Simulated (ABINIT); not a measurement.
# Electron bands of Mg₂Si

Mg₂Si, cubic, space group Fm3̄m (No. 225), with a = 6.350 Å. The plot shows bands computed with PBE in ABINIT (a plane-wave cutoff of 1034 eV). Dots are the computed points. Zero is the top of the valence band.

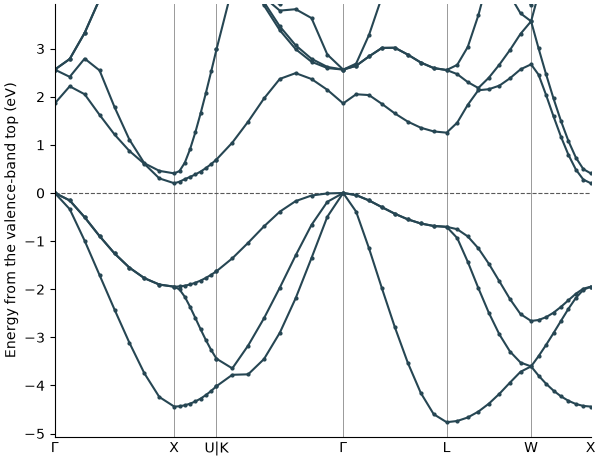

Along this path the valence-band top lies at Γ and the conduction-band bottom at X. That makes an indirect gap of 0.20 eV. Vertical transitions start at 1.86 eV, at Γ. The top valence bands (3 of them) reach down to −4.8 eV. Gaps from PBE tend to fall short of measured ones, often by a third or more.

| point | highest filled (eV) | lowest empty (eV) | difference (eV) |
| --- | --- | --- | --- |
| Γ | 0.00 | 1.86 | 1.86 |
| X | −1.95 | 0.20 | 2.15 |
| U | −1.63 | 0.70 | 2.32 |
| K | −1.63 | 0.70 | 2.32 |
| L | −0.70 | 1.25 | 1.96 |
| W | −2.66 | 2.67 | 5.33 |

Measured cost of this study's runs, whether or not they are used above (ABINIT, PBE, Mg2Si, 3 atoms, cutoff 38 Ha), all on 4 MPI ranks of Arm Neoverse V1, shared host:

| run | k-mesh | wall time |
| --- | --- | --- |
| SCF | 6×6×6 | 12 s |
| bands | – | 17 s |

Each time is that of one step. Some steps read the files of earlier runs, which need not all be listed here.
